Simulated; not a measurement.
Consider YTe.

```
Y Te
1.0
    -2.88021    0.10639   -2.88021
     0.15959   -2.93340   -2.93340
    -3.03980   -3.03980    0.26598
Y Te
1 1
Cartesian
  0.0000 0.0000 0.0000
  -2.8802 -2.9334 -2.7738
```

Space group P-1; changed on purpose from its base cell (engineering shear strain xz -0.1050, engineering shear strain yz -0.0700); computed without spin polarisation.

Computed with an electronic-structure code, DFT PBEsol, scalar-relativistic, plane waves, PAW.

What can the converged valence pseudo-density and electron localisation function tell about the bonding?

Answer. Y–Te (3.04 Å): the density is about 0.23 e/Å³ at the midpoint; the ELF peaks at about 0.65 in the valence shell of Te, 1.3 Å from its nucleus, and is about 0.35 at the midpoint.

Metal or insulator at this level of theory?

Answer. It is metallic or semimetallic at this level of theory: no gap opens.

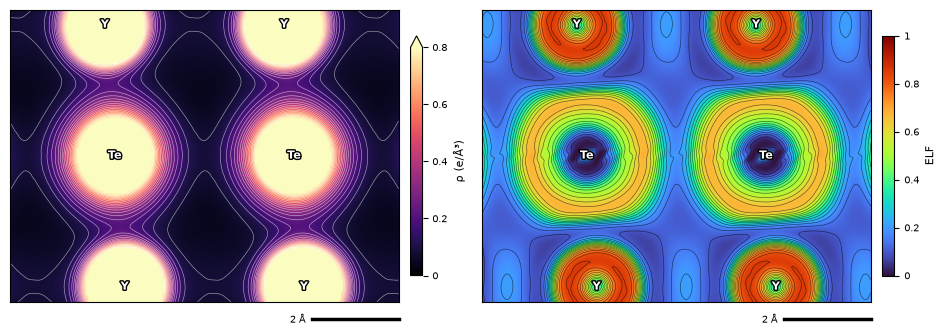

Computed valence pseudo-density and electron localisation function on the (101̄) plane of the conventional cell, in this order. 

In a PAW calculation such maps are meaningful between the atoms, not at the nuclei.

Timing: the PBEsol single point behind this (2 atoms in its input) took 17 s of wall time on one thread of AMD EPYC 9R45 (Zen 5), with a peak memory of 0.92 GiB. The command was `dft run input.yaml --threads 1 --pin off --max-ram 2048MiB --backend cpu --events-out ev --progress --plain --runs-dir out`. The host was shared with other jobs. The program was a development build.
